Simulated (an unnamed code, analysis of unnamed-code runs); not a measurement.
# AlN (P6_3mc): the host for defect calculations, part 2 of 3

Aim: the runs on the perfect crystal AlN (P6_3mc) that a defect calculation needs first.

unnamed code; plane-wave PAW DFT, LDA; relaxation of the host's cell and atoms (the session's first sound run).

So far: Set-up; Host cell relaxation; Primitive cell on a dense mesh.

## Step 4: Self-consistent run

This step: plane-wave PAW DFT, LDA; single point of the defect-free supercell, a test of its k-points (unnamed code).

System of this step: AlN (P6_3mc). The cell holds 96 atoms: 48 Al and 48 N. Its edges and angles: a = 10.700 Å, b = 10.700 Å, c = 9.887 Å, α = 90.0°, β = 90.0°, γ = 120.0°.

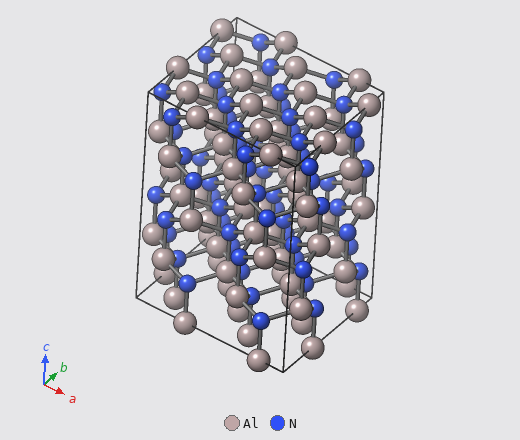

The cell of this step (aluminium light grey, nitrogen blue). Some periodic images of atoms are drawn too.

Contents of pristine.sampling/input.yaml:

```yaml
crystal:
  lattice:
    - [9.2663134226, 5.3499085489, 0.0]
    - [-9.2663134226, 5.3499085489, 0.0]
    - [0.0, 0.0, 9.8865429035]
  atoms:
    - { symbol: Al, position: [0.0, 0.1666666666, 0.2485037748] }
    - { symbol: Al, position: [0.1666666666, 0.0, 0.2485037748] }
    - { symbol: Al, position: [0.3333333334, 0.3333333334, 0.2485037748] }
    - { symbol: Al, position: [0.0, 0.3333333334, 0.4985037748] }
    - { symbol: Al, position: [0.1666666666, 0.1666666666, 0.4985037748] }
    - { symbol: Al, position: [0.3333333334, 0.0, 0.4985037748] }
    - { symbol: "N", position: [0.0, 0.3333333334, 0.1894962252] }
    - { symbol: "N", position: [0.1666666666, 0.1666666666, 0.1894962252] }
    - { symbol: "N", position: [0.3333333334, 0.0, 0.1894962252] }
    - { symbol: "N", position: [0.0, 0.1666666666, 0.4394962252] }
    - { symbol: "N", position: [0.1666666666, 0.0, 0.4394962252] }
    - { symbol: "N", position: [0.3333333334, 0.3333333334, 0.4394962252] }
    - { symbol: Al, position: [0.0, 0.1666666666, 0.7485037748] }
    - { symbol: Al, position: [0.1666666666, 0.0, 0.7485037748] }
    - { symbol: Al, position: [0.3333333334, 0.3333333334, 0.7485037748] }
    - { symbol: Al, position: [0.0, 0.3333333334, 0.9985037748] }
    - { symbol: Al, position: [0.1666666666, 0.1666666666, 0.9985037748] }
    - { symbol: Al, position: [0.3333333334, 0.0, 0.9985037748] }
    - { symbol: "N", position: [0.0, 0.3333333334, 0.6894962252] }
    - { symbol: "N", position: [0.1666666666, 0.1666666666, 0.6894962252] }
    - { symbol: "N", position: [0.3333333334, 0.0, 0.6894962252] }
    - { symbol: "N", position: [0.0, 0.1666666666, 0.9394962252] }
    - { symbol: "N", position: [0.1666666666, 0.0, 0.9394962252] }
    - { symbol: "N", position: [0.3333333334, 0.3333333334, 0.9394962252] }
    - { symbol: Al, position: [0.0, 0.6666666666, 0.2485037748] }
    - { symbol: Al, position: [0.1666666666, 0.5, 0.2485037748] }
    - { symbol: Al, position: [0.3333333334, 0.8333333333, 0.2485037748] }
    - { symbol: Al, position: [0.0, 0.8333333333, 0.4985037748] }
    - { symbol: Al, position: [0.1666666666, 0.6666666666, 0.4985037748] }
    - { symbol: Al, position: [0.3333333334, 0.5, 0.4985037748] }
    - { symbol: "N", position: [0.0, 0.8333333333, 0.1894962252] }
    - { symbol: "N", position: [0.1666666666, 0.6666666666, 0.1894962252] }
    - { symbol: "N", position: [0.3333333334, 0.5, 0.1894962252] }
    - { symbol: "N", position: [0.0, 0.6666666666, 0.4394962252] }
    - { symbol: "N", position: [0.1666666666, 0.5, 0.4394962252] }
    - { symbol: "N", position: [0.3333333334, 0.8333333333, 0.4394962252] }
    - { symbol: Al, position: [0.0, 0.6666666666, 0.7485037748] }
    - { symbol: Al, position: [0.1666666666, 0.5, 0.7485037748] }
    - { symbol: Al, position: [0.3333333334, 0.8333333333, 0.7485037748] }
    - { symbol: Al, position: [0.0, 0.8333333333, 0.9985037748] }
    - { symbol: Al, position: [0.1666666666, 0.6666666666, 0.9985037748] }
    - { symbol: Al, position: [0.3333333334, 0.5, 0.9985037748] }
    - { symbol: "N", position: [0.0, 0.8333333333, 0.6894962252] }
    - { symbol: "N", position: [0.1666666666, 0.6666666666, 0.6894962252] }
    - { symbol: "N", position: [0.3333333334, 0.5, 0.6894962252] }
    - { symbol: "N", position: [0.0, 0.6666666666, 0.9394962252] }
    - { symbol: "N", position: [0.1666666666, 0.5, 0.9394962252] }
    - { symbol: "N", position: [0.3333333334, 0.8333333333, 0.9394962252] }
    - { symbol: Al, position: [0.5, 0.1666666666, 0.2485037748] }
    - { symbol: Al, position: [0.6666666666, 0.0, 0.2485037748] }
    - { symbol: Al, position: [0.8333333333, 0.3333333334, 0.2485037748] }
    - { symbol: Al, position: [0.5, 0.3333333334, 0.4985037748] }
    - { symbol: Al, position: [0.6666666666, 0.1666666666, 0.4985037748] }
    - { symbol: Al, position: [0.8333333333, 0.0, 0.4985037748] }
    - { symbol: "N", position: [0.5, 0.3333333334, 0.1894962252] }
    - { symbol: "N", position: [0.6666666666, 0.1666666666, 0.1894962252] }
    - { symbol: "N", position: [0.8333333333, 0.0, 0.1894962252] }
    - { symbol: "N", position: [0.5, 0.1666666666, 0.4394962252] }
    - { symbol: "N", position: [0.6666666666, 0.0, 0.4394962252] }
    - { symbol: "N", position: [0.8333333333, 0.3333333334, 0.4394962252] }
    - { symbol: Al, position: [0.5, 0.1666666666, 0.7485037748] }
    - { symbol: Al, position: [0.6666666666, 0.0, 0.7485037748] }
    - { symbol: Al, position: [0.8333333333, 0.3333333334, 0.7485037748] }
    - { symbol: Al, position: [0.5, 0.3333333334, 0.9985037748] }
    - { symbol: Al, position: [0.6666666666, 0.1666666666, 0.9985037748] }
    - { symbol: Al, position: [0.8333333333, 0.0, 0.9985037748] }
    - { symbol: "N", position: [0.5, 0.3333333334, 0.6894962252] }
    - { symbol: "N", position: [0.6666666666, 0.1666666666, 0.6894962252] }
    - { symbol: "N", position: [0.8333333333, 0.0, 0.6894962252] }
    - { symbol: "N", position: [0.5, 0.1666666666, 0.9394962252] }
    - { symbol: "N", position: [0.6666666666, 0.0, 0.9394962252] }
    - { symbol: "N", position: [0.8333333333, 0.3333333334, 0.9394962252] }
    - { symbol: Al, position: [0.5, 0.6666666666, 0.2485037748] }
    - { symbol: Al, position: [0.6666666666, 0.5, 0.2485037748] }
    - { symbol: Al, position: [0.8333333333, 0.8333333333, 0.2485037748] }
    - { symbol: Al, position: [0.5, 0.8333333333, 0.4985037748] }
    - { symbol: Al, position: [0.6666666666, 0.6666666666, 0.4985037748] }
    - { symbol: Al, position: [0.8333333333, 0.5, 0.4985037748] }
    - { symbol: "N", position: [0.5, 0.8333333333, 0.1894962252] }
    - { symbol: "N", position: [0.6666666666, 0.6666666666, 0.1894962252] }
    - { symbol: "N", position: [0.8333333333, 0.5, 0.1894962252] }
    - { symbol: "N", position: [0.5, 0.6666666666, 0.4394962252] }
    - { symbol: "N", position: [0.6666666666, 0.5, 0.4394962252] }
    - { symbol: "N", position: [0.8333333333, 0.8333333333, 0.4394962252] }
    - { symbol: Al, position: [0.5, 0.6666666666, 0.7485037748] }
    - { symbol: Al, position: [0.6666666666, 0.5, 0.7485037748] }
    - { symbol: Al, position: [0.8333333333, 0.8333333333, 0.7485037748] }
    - { symbol: Al, position: [0.5, 0.8333333333, 0.9985037748] }
    - { symbol: Al, position: [0.6666666666, 0.6666666666, 0.9985037748] }
    - { symbol: Al, position: [0.8333333333, 0.5, 0.9985037748] }
    - { symbol: "N", position: [0.5, 0.8333333333, 0.6894962252] }
    - { symbol: "N", position: [0.6666666666, 0.6666666666, 0.6894962252] }
    - { symbol: "N", position: [0.8333333333, 0.5, 0.6894962252] }
    - { symbol: "N", position: [0.5, 0.6666666666, 0.9394962252] }
    - { symbol: "N", position: [0.6666666666, 0.5, 0.9394962252] }
    - { symbol: "N", position: [0.8333333333, 0.8333333333, 0.9394962252] }
basis:
  ecutwfc: 420
  xc_grid: 2
hamiltonian:
  xc: lda
kpoints:
  mp_grid: { grid: [1, 1, 1] }
scf:
  occupations: { method: fermi_dirac, width: 0.01 }
  max_iter: 80
```

Started as:

```bash
dft run input.yaml --threads 4 --pin off --max-ram 7536MiB --backend cpu --events-out ev --progress --plain --runs-dir out
```

Numbers of over 12 decimals in the logs are rounded to 6 here.

The program printed:

```text
[...]
Crystal: 96 atoms, lattice volume = 980.230 Å³
Basis set: ecut = 420 eV, 19239 PW (Γ), exchange–correlation on 144×144×144 points (8 copies of the dense FFT grid, shifted against one another)
Bands: 288, of which v1, the nominal top of the filled ones, is band 192 counted from 1 (191 counted from 0)
Symmetry: 288 space group operations
[...]
k-points: 1
[...]
SCF iter   1: F=—  HF=-42713.010528 eV  |F-HF|=—  |Δ(HF+E_count)|=         —  Δρ=9.04e-3  dr2=9.03e-1  ethr=1.77e-3  ⟨swp⟩=6.0  Hψ=1317  notcnv=0  defer=23
[...]
SCF iter   3: F=—  HF=-42712.719290 eV  |F-HF|=—  |Δ(HF+E_count)|=   1.61e-2  Δρ=1.35e-3  dr2=1.03e-2  ethr=1.23e-5  ⟨swp⟩=2.0  Hψ=202  notcnv=0  defer=21
automatic band count: iteration 3 solves 222 bands in place of 288: the levels show a gap, and the empty bands left out lie too high to hold charge; the band table lists the bands solved (type scf.n_extra_bands for more)
SCF iter   4: F=—  HF=-42712.714943 eV  |F-HF|=—  |Δ(HF+E_count)|=   4.35e-3  Δρ=1.14e-4  dr2=6.75e-5  ethr=2.69e-6  ⟨swp⟩=2.0  Hψ=392  notcnv=0  defer=21
[...]
SCF iter   6: F=-42712.715912 eV  HF=-42712.715912 eV  |F-HF|=2.27e-9  |Δ(HF+E_count)|=   7.08e-7  Δρ=1.48e-6  dr2=1.28e-8  ethr=2.55e-10  ⟨swp⟩=2.0  Hψ=418  notcnv=0
SCF 1 converged in 6 iterations: F = -42712.715912 eV  dr2 = 1.28e-8
[...]
SCF converged after 6 iterations
Free energy (F): -42712.715912 eV
[...]
Internal energy: -42712.715912 eV  (E = F + TS)
E sigma→0 (E₀):  -42712.715912 eV
Fermi energy:    9.313988 eV
[...]
```

Run time: 3.8 s. Hardware: 4 threads of Arm Neoverse V1, shared host; peak memory 0.99 GiB; 14 s of CPU time.

Numbers from this step:

- energy over dense mesh: 0.004443 eV/atom

## Step 5: Defect free supercell relaxed from its symmetric sites

This cell, the one that will hold the defects, is built from the relaxed host. Its coarser k-points can move the atoms a little, so it is relaxed from the symmetric sites, as the reference for the test of stability.

This step: plane-wave PAW DFT, LDA; relaxation of the defect-free supercell from its symmetric sites (unnamed code).

pristine.symmetric/input.yaml, as its differences from pristine.sampling/input.yaml of step 4:

```diff
@@ -112 +112,12 @@
   max_iter: 80
+output:
+  forces: true
+relax:
+  f_tol: 0.01
+  max_steps: 60
+  escape_saddle: false
+checkpoint:
+  write: "../pristine.symmetric.run"
+  compress: false
+  write_wavefunctions: false
+  write_every: 100000
```

The program printed:

```text
[...]
Crystal: 96 atoms, lattice volume = 980.230 Å³
Basis set: ecut = 420 eV, 19239 PW (Γ), exchange–correlation on 144×144×144 points (8 copies of the dense FFT grid, shifted against one another)
Bands: 288, of which v1, the nominal top of the filled ones, is band 192 counted from 1 (191 counted from 0)
Symmetry: 288 space group operations
[...]
k-points: 1
[...]
SCF iter   1: F=—  HF=-42713.010529 eV  |F-HF|=—  |Δ(HF+E_count)|=         —  Δρ=9.04e-3  dr2=9.03e-1  ethr=1.77e-3  ⟨swp⟩=6.0  Hψ=1317  notcnv=0  defer=23
[...]
SCF iter   6: F=-42712.715912 eV  HF=-42712.715912 eV  |F-HF|=3.49e-10  |Δ(HF+E_count)|=   4.80e-7  Δρ=1.35e-6  dr2=9.55e-9  ethr=4.37e-10  ⟨swp⟩=2.0  Hψ=685  notcnv=0
SCF 1 converged in 6 iterations: F = -42712.715912 eV  dr2 = 9.55e-9
[...]
relax step   1: F+E_penalty+E_count = -42712.71591228 eV  Δ(F+E_penalty+E_count) = +0.000e0 eV  max|allowed force component| = 1.035e-2 eV/Å  Δτ_max = 0.0000 Å  (6 SCF iters, dr2 threshold 2.50e-6 eV, accepted)
[...]
SCF iter   3: F=-42712.716000 eV  HF=-42712.716000 eV  |F-HF|=2.19e-9  |Δ(HF+E_count)|=   4.76e-7  Δρ=1.35e-6  dr2=1.01e-8  ethr=2.60e-11  ⟨swp⟩=2.0  Hψ=876  notcnv=0
SCF 2 converged in 3 iterations: F = -42712.716000 eV  dr2 = 1.01e-8
relax step   2: F+E_penalty+E_count = -42712.71600039 eV  Δ(F+E_penalty+E_count) = -8.811e-5 eV  max|allowed force component| = 7.699e-3 eV/Å  Δτ_max = 0.0001 Å  (3 SCF iters, accepted)
SCF converged after 3 iterations
Free energy (F): -42712.716000 eV
[...]
Internal energy: -42712.716000 eV  (E = F + TS)
E sigma→0 (E₀):  -42712.716000 eV
Fermi energy:    9.314343 eV
[...]
--- Forces (eV/Å), atoms counted from 1 ---
  atom   1  Al     0.00000000     0.00000000    -0.00769268
  atom   2  Al     0.00000000     0.00000000    -0.00769268
  atom   3  Al     0.00000000     0.00000000    -0.00769268
  atom   4  Al    -0.00000000    -0.00000000    -0.00769268
  atom   5  Al    -0.00000000    -0.00000000    -0.00769268
  atom   6  Al    -0.00000000    -0.00000000    -0.00769268
  atom   7  N     -0.00000000    -0.00000000     0.00770471
  atom   8  N     -0.00000000     0.00000000     0.00770471
  atom   9  N      0.00000000     0.00000000     0.00770471
  atom  10  N     -0.00000000    -0.00000000     0.00770471
  atom  11  N     -0.00000000     0.00000000     0.00770471
  atom  12  N      0.00000000     0.00000000     0.00770471
  atom  13  Al     0.00000000     0.00000000    -0.00769268
  atom  14  Al     0.00000000     0.00000000    -0.00769268
  atom  15  Al     0.00000000     0.00000000    -0.00769268
  atom  16  Al    -0.00000000    -0.00000000    -0.00769268
  atom  17  Al    -0.00000000    -0.00000000    -0.00769268
  atom  18  Al    -0.00000000    -0.00000000    -0.00769268
  atom  19  N      0.00000000    -0.00000000     0.00770471
  atom  20  N     -0.00000000    -0.00000000     0.00770471
  atom  21  N     -0.00000000     0.00000000     0.00770471
  atom  22  N     -0.00000000    -0.00000000     0.00770471
  atom  23  N     -0.00000000     0.00000000     0.00770471
  atom  24  N     -0.00000000     0.00000000     0.00770471
  atom  25  Al     0.00000000     0.00000000    -0.00769268
  atom  26  Al     0.00000000     0.00000000    -0.00769268
  atom  27  Al     0.00000000     0.00000000    -0.00769268
  atom  28  Al    -0.00000000     0.00000000    -0.00769268
  atom  29  Al    -0.00000000    -0.00000000    -0.00769268
  atom  30  Al    -0.00000000    -0.00000000    -0.00769268
  atom  31  N      0.00000000    -0.00000000     0.00770471
  atom  32  N     -0.00000000    -0.00000000     0.00770471
  atom  33  N     -0.00000000     0.00000000     0.00770471
  atom  34  N     -0.00000000    -0.00000000     0.00770471
  atom  35  N      0.00000000     0.00000000     0.00770471
  atom  36  N      0.00000000     0.00000000     0.00770471
  atom  37  Al     0.00000000     0.00000000    -0.00769268
  atom  38  Al     0.00000000     0.00000000    -0.00769268
  atom  39  Al     0.00000000     0.00000000    -0.00769268
  atom  40  Al    -0.00000000    -0.00000000    -0.00769268
[...]
atom  85  Al     0.00000000     0.00000000    -0.00769268
  atom  86  Al     0.00000000     0.00000000    -0.00769268
  atom  87  Al    -0.00000000     0.00000000    -0.00769268
  atom  88  Al    -0.00000000    -0.00000000    -0.00769268
  atom  89  Al    -0.00000000    -0.00000000    -0.00769268
  atom  90  Al    -0.00000000    -0.00000000    -0.00769268
  atom  91  N     -0.00000000     0.00000000     0.00770471
  atom  92  N     -0.00000000    -0.00000000     0.00770471
  atom  93  N     -0.00000000    -0.00000000     0.00770471
  atom  94  N      0.00000000     0.00000000     0.00770471
  atom  95  N      0.00000000     0.00000000     0.00770471
  atom  96  N     -0.00000000    -0.00000000     0.00770471
  max |Σ_I F_I| component: 5.78e-4 eV/Å
--- Relaxed structure (2 steps of the walk, 2 accepted, 0 SCFs on fresh bases) ---
  F+E_penalty+E_count = -42712.71600039 eV   max|allowed force component| = 7.699e-3 eV/Å
  atoms:
    - { symbol: Al, position: [-1.3877787807814457e-17, 0.166667, 0.248493] }
    - { symbol: Al, position: [0.166667, -2.7755575615628914e-17, 0.248493] }
    - { symbol: Al, position: [0.333333, 0.333333, 0.248493] }
    - { symbol: Al, position: [-2.7755575615628914e-17, 0.333333, 0.498493] }
    - { symbol: Al, position: [0.166667, 0.166667, 0.498493] }
    - { symbol: Al, position: [0.333333, -2.7755575615628914e-17, 0.498493] }
    - { symbol: N, position: [-2.7755575615628914e-17, 0.333333, 0.189507] }
    - { symbol: N, position: [0.166667, 0.166667, 0.189507] }
    - { symbol: N, position: [0.333333, -2.7755575615628914e-17, 0.189507] }
    - { symbol: N, position: [-1.3877787807814457e-17, 0.166667, 0.439507] }
    - { symbol: N, position: [0.166667, -2.7755575615628914e-17, 0.439507] }
    - { symbol: N, position: [0.333333, 0.333333, 0.439507] }
    - { symbol: Al, position: [-1.3877787807814457e-17, 0.166667, 0.748493] }
    - { symbol: Al, position: [0.166667, -2.7755575615628914e-17, 0.748493] }
    - { symbol: Al, position: [0.333333, 0.333333, 0.748493] }
    - { symbol: Al, position: [-2.7755575615628914e-17, 0.333333, 0.998493] }
    - { symbol: Al, position: [0.166667, 0.166667, 0.998493] }
    - { symbol: Al, position: [0.333333, -2.7755575615628914e-17, 0.998493] }
    - { symbol: N, position: [-2.7755575615628914e-17, 0.333333, 0.689507] }
    - { symbol: N, position: [0.166667, 0.166667, 0.689507] }
    - { symbol: N, position: [0.333333, -2.7755575615628914e-17, 0.689507] }
    - { symbol: N, position: [-1.3877787807814457e-17, 0.166667, 0.939507] }
    - { symbol: N, position: [0.166667, -2.7755575615628914e-17, 0.939507] }
    - { symbol: N, position: [0.333333, 0.333333, 0.939507] }
    - { symbol: Al, position: [-5.551115123125783e-17, 0.666667, 0.248493] }
    - { symbol: Al, position: [0.166667, 0.500000, 0.248493] }
    - { symbol: Al, position: [0.333333, 0.833333, 0.248493] }
    - { symbol: Al, position: [0.0, 0.833333, 0.498493] }
    - { symbol: Al, position: [0.166667, 0.666667, 0.498493] }
    - { symbol: Al, position: [0.333333, 0.500000, 0.498493] }
    - { symbol: N, position: [0.0, 0.833333, 0.189507] }
    - { symbol: N, position: [0.166667, 0.666667, 0.189507] }
    - { symbol: N, position: [0.333333, 0.500000, 0.189507] }
    - { symbol: N, position: [-5.551115123125783e-17, 0.666667, 0.439507] }
    - { symbol: N, position: [0.166667, 0.500000, 0.439507] }
    - { symbol: N, position: [0.333333, 0.833333, 0.439507] }
    - { symbol: Al, position: [-5.551115123125783e-17, 0.666667, 0.748493] }
    - { symbol: Al, position: [0.166667, 0.500000, 0.748493] }
    - { symbol: Al, position: [0.333333, 0.833333, 0.748493] }
    - { symbol: Al, position: [0.0, 0.833333, 0.998493] }
    - { symbol: Al, position: [0.166667, 0.666667, 0.998493] }
    - { symbol: Al, position: [0.333333, 0.500000, 0.998493] }
    - { symbol: N, position: [0.0, 0.833333, 0.689507] }
    - { symbol: N, position: [0.166667, 0.666667, 0.689507] }
    - { symbol: N, position: [0.333333, 0.500000, 0.689507] }
    - { symbol: N, position: [-5.551115123125783e-17, 0.666667, 0.939507] }
    - { symbol: N, position: [0.166667, 0.500000, 0.939507] }
    - { symbol: N, position: [0.333333, 0.833333, 0.939507] }
    - { symbol: Al, position: [0.500000, 0.166667, 0.248493] }
    - { symbol: Al, position: [0.666667, -5.551115123125783e-17, 0.248493] }
    - { symbol: Al, position: [0.833333, 0.333333, 0.248493] }
    - { symbol: Al, position: [0.500000, 0.333333, 0.498493] }
    - { symbol: Al, position: [0.666667, 0.166667, 0.498493] }
    - { symbol: Al, position: [0.833333, 0.0, 0.498493] }
    - { symbol: N, position: [0.500000, 0.333333, 0.189507] }
    - { symbol: N, position: [0.666667, 0.166667, 0.189507] }
    - { symbol: N, position: [0.833333, 0.0, 0.189507] }
    - { symbol: N, position: [0.500000, 0.166667, 0.439507] }
    - { symbol: N, position: [0.666667, -5.551115123125783e-17, 0.439507] }
    - { symbol: N, position: [0.833333, 0.333333, 0.439507] }
    - { symbol: Al, position: [0.500000, 0.166667, 0.748493] }
    - { symbol: Al, position: [0.666667, -5.551115123125783e-17, 0.748493] }
    - { symbol: Al, position: [0.833333, 0.333333, 0.748493] }
    - { symbol: Al, position: [0.500000, 0.333333, 0.998493] }
    - { symbol: Al, position: [0.666667, 0.166667, 0.998493] }
    - { symbol: Al, position: [0.833333, 0.0, 0.998493] }
    - { symbol: N, position: [0.500000, 0.333333, 0.689507] }
    - { symbol: N, position: [0.666667, 0.166667, 0.689507] }
    - { symbol: N, position: [0.833333, 0.0, 0.689507] }
    - { symbol: N, position: [0.500000, 0.166667, 0.939507] }
    - { symbol: N, position: [0.666667, -5.551115123125783e-17, 0.939507] }
    - { symbol: N, position: [0.833333, 0.333333, 0.939507] }
    - { symbol: Al, position: [0.500000, 0.666667, 0.248493] }
    - { symbol: Al, position: [0.666667, 0.500000, 0.248493] }
    - { symbol: Al, position: [0.833333, 0.833333, 0.248493] }
    - { symbol: Al, position: [0.500000, 0.833333, 0.498493] }
    - { symbol: Al, position: [0.666667, 0.666667, 0.498493] }
    - { symbol: Al, position: [0.833333, 0.500000, 0.498493] }
    - { symbol: N, position: [0.500000, 0.833333, 0.189507] }
    - { symbol: N, position: [0.666667, 0.666667, 0.189507] }
    - { symbol: N, position: [0.833333, 0.500000, 0.189507] }
    - { symbol: N, position: [0.500000, 0.666667, 0.439507] }
    - { symbol: N, position: [0.666667, 0.500000, 0.439507] }
    - { symbol: N, position: [0.833333, 0.833333, 0.439507] }
    - { symbol: Al, position: [0.500000, 0.666667, 0.748493] }
    - { symbol: Al, position: [0.666667, 0.500000, 0.748493] }
    - { symbol: Al, position: [0.833333, 0.833333, 0.748493] }
    - { symbol: Al, position: [0.500000, 0.833333, 0.998493] }
    - { symbol: Al, position: [0.666667, 0.666667, 0.998493] }
    - { symbol: Al, position: [0.833333, 0.500000, 0.998493] }
    - { symbol: N, position: [0.500000, 0.833333, 0.689507] }
    - { symbol: N, position: [0.666667, 0.666667, 0.689507] }
    - { symbol: N, position: [0.833333, 0.500000, 0.689507] }
    - { symbol: N, position: [0.500000, 0.666667, 0.939507] }
    - { symbol: N, position: [0.666667, 0.500000, 0.939507] }
    - { symbol: N, position: [0.833333, 0.833333, 0.939507] }
```

The job ended after 8.8 s (4 threads; peak memory 1 GiB).

No atom moved by 0.005 Å in the relaxation.

(Continued in part 3 of 3.)

[Logs are printed without paths, hosts, clocks, repeated set-up lines and the standing remarks that a program may print on its own settings, such as how far it seeks lower states.]

[Hosts, paths, dates, database ids (printed as entryN), source tags and the programs' standing remarks are cut or masked in the printed files.]

[Runs of the host that timed out are not shown.]

[For some hosts the program warned that the k-mesh of the response run may be too coarse for force constants and the static dielectric constant; such warnings are not always shown.]
